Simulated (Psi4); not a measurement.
# H2S (hydrogen sulfide): HF/3-21G

What is the vertical singlet–triplet gap of H2S (hydrogen sulfide) at HF/3-21G? 

Program for the calculation: Psi4 1.11.

**What was measured.**

From NIST CCCBDB, for the gas: dipole moment 0.97 D.

How close the calculation comes is told below.

### 1 The structure to begin with

H2S has 3 atoms, charge 0, and is taken as a singlet. As SMILES, `S`. Geometry: relaxed at PBE0-D4/def2-TZVP.

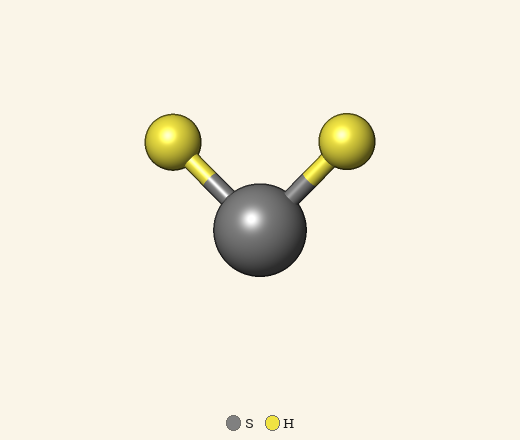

The structure, seen from a chosen angle (sulfur grey, hydrogen yellow).

### 2 A single-point energy at HF/3-21G

File h2s.xyz:

```xyz
3
H2S
S      0.495500    -0.280600     0.243900
H      0.097900     0.997700     0.162400
H     -0.593400    -0.717100    -0.406300
```

File job.py:

```python
import psi4

psi4.set_memory('1600 MB')
psi4.set_num_threads(1)
psi4.core.set_output_file('h2s.out', False)

with open('h2s.xyz') as f:
    atoms = ''.join(f.readlines()[2:])
molecule = psi4.geometry('0 1\n' + atoms + 'symmetry c1\nno_reorient\nno_com')

psi4.set_options({
    'puream': True,
    'e_convergence': 1e-09,
    'd_convergence': 1e-08,
    'scf_type': 'pk',
})

E, wfn = psi4.energy("scf/3-21G", return_wfn=True)
psi4.oeprop(wfn, "QUADRUPOLE", "MULLIKEN_CHARGES", "WIBERG_LOWDIN_INDICES")
print(f'total energy {E:.8f} hartree = {E * 27.211386:.5f} eV')
```

The run is started by

```sh
python job.py
```

h2s.out:

```text
[...]
  Running in c1 symmetry.
[...]
  Nuclear repulsion =   12.899079478906824
[...]
  Multiplicity = 1
[...]
  Nalpha       = 9
  Nbeta        = 9
[...]
    Number of basis functions: 17
[...]
   @RHF iter   1:  -396.67009723930852   -2.03496e-01   1.15135e-02 ADIIS/DIIS
[...]
   @RHF iter   9:  -396.70414419817388   -7.95808e-13   2.42583e-09 DIIS
[...]
    Orbital Energies [Eh]
    ---------------------
    Doubly Occupied:
       1A    -91.320254     2A     -8.923085     3A     -6.598102
       4A     -6.596260     5A     -6.592731     6A     -1.001671
       7A     -0.591068     8A     -0.493327     9A     -0.392779
[...]
  @RHF Final Energy:  -396.70414419817388
   => Energetics <=
    Nuclear Repulsion Energy =             12.8990794789068239
    One-Electron Energy =                -574.1878933176262763
    Two-Electron Energy =                 164.5846696405455418
    Total Energy =                       -396.7041441981738785
[...]
 Multipole Moments:
 ------------------------------------------------------------------------------------
     Multipole            Electronic (a.u.)      Nuclear  (a.u.)        Total (a.u.)
 ------------------------------------------------------------------------------------
 L = 1.  Multiply by 2.5417464519 to convert [e a0] to [Debye]
 Dipole X            :        -14.6144452           14.0453894           -0.5690558
 Dipole Y            :          8.2761542           -7.9538573            0.3222969
 Dipole Z            :         -7.1936648            6.9135630           -0.2801017
 Magnitude           :                                                    0.7114469
 L = 2.  Multiply by 1.3450342976 to convert [e a0^2] to [Debye ang]
 Quadrupole XX       :        -27.1149594           15.3199823          -11.7949771
 Quadrupole XY       :          6.8324416           -6.0757912            0.7566504
[...]
  Mulliken Charges: (a.u.)
   Center  Symbol    Alpha    Beta     Spin     Total
       1     S     8.08018  8.08018  0.00000 -0.16035
       2     H     0.45992  0.45992  0.00000  0.08017
       3     H     0.45991  0.45991  0.00000  0.08018
   Total alpha =  9.00000, Total beta =  9.00000, Total charge = -0.00000
  Wiberg Bond Indices using Orthogonal Lowdin Orbitals:
[...]
```

The script printed:

```text
total energy -396.70414420 hartree = -10794.86960 eV
```

Wall time 2.3 s (1 thread of AMD EPYC 7R43 (Zen 3), shared host); peak memory 0.17 GiB.

### 3 The triplet, same level

File calc.dat:

```
memory 1600 MB

molecule {
  0 3
  S
  H 1 R2
  H 1 R3 2 A3

  R2 = 1.341186
  R3 = 1.341266
  A3 = 92.29514
  units angstrom
  symmetry c1
}

set basis 3-21G
set reference uhf
set puream true
set e_convergence 1e-09
set d_convergence 1e-08
set scf_type pk
set maxiter 100

e_tot = energy('hf')
```

The run is started by

```sh
psi4 -i calc.dat -o calc.out -n 1
```

calc.out:

```text
[...]
  Running in c1 symmetry.
[...]
  Nuclear repulsion =   12.899079526701611
[...]
  Multiplicity = 3
[...]
  Nalpha       = 10
  Nbeta        = 8
[...]
    Number of basis functions: 17
[...]
   @UHF iter   1:  -396.46476979556576    1.83102e-03   6.73234e-03 ADIIS/DIIS
[...]
   @UHF iter  15:  -396.47787076706942    1.70530e-12   4.75765e-09 DIIS
[...]
   @S^2 Observed:                2.014492663E+00
[...]
    Orbital Energies [Eh]
    ---------------------
    Alpha Occupied:
       1A    -91.389691     2A     -8.991017     3A     -6.678262
       4A     -6.666527     5A     -6.656751     6A     -1.082542
       7A     -0.662827     8A     -0.565197     9A     -0.509057
      10A     -0.142198
    Alpha Virtual:
      11A      0.158320    12A      0.622515    13A      0.622682
      14A      0.626393    15A      0.665176    16A      1.145896
      17A      1.177167
    Beta Occupied:
[...]
  @UHF Final Energy:  -396.47787076706942
   => Energetics <=
    Nuclear Repulsion Energy =             12.8990795267016107
    One-Electron Energy =                -573.1065509589909652
    Two-Electron Energy =                 163.7296006652199480
    Total Energy =                       -396.4778707670694189
  UHF NO Occupations:
  HONO-2 :    8  A 1.9929100
  HONO-1 :    9  A 1.0000000
[...]
 Multipole Moments:
 ------------------------------------------------------------------------------------
     Multipole            Electronic (a.u.)      Nuclear  (a.u.)        Total (a.u.)
 ------------------------------------------------------------------------------------
 L = 1.  Multiply by 2.5417464519 to convert [e a0] to [Debye]
 Dipole X            :          0.9960738           -1.1808282           -0.1847544
 Dipole Y            :          0.9701394           -1.1343791           -0.1642397
 Dipole Z            :          0.0000000            0.0000000            0.0000000
 Magnitude           :                                                    0.2472021
[...]
```

Wall time 2.3 s (1 thread of AMD EPYC 7R43 (Zen 3), shared host); peak memory 0.17 GiB.

### 4 Outcome

At HF/3-21G:

| quantity | value |
| --- | --- |
| singlet: total energy | -396.70414 Eh |
| singlet: dipole moment | 1.81 D |
| singlet: HOMO energy | -10.69 eV |
| singlet: LUMO energy | 4.89 eV |
| singlet: HOMO–LUMO gap | 15.58 eV |
| triplet: total energy | -396.47787 Eh |
| triplet: dipole moment | 0.63 D |
| triplet: HOMO energy (highest over α and β) | -3.87 eV |
| triplet: LUMO energy (lowest over α and β) | -0.74 eV |
| triplet: ⟨S²⟩ | 2.014 |
| vertical energy of the triplet above the singlet | 6.157 eV |

At this shape the triplet lies 6.16 eV (594 kJ/mol) above the singlet. At HF/3-21G: The measured dipole moment is 0.97 D (NIST CCCBDB); the computed value is 0.84 D (86 %) too high.
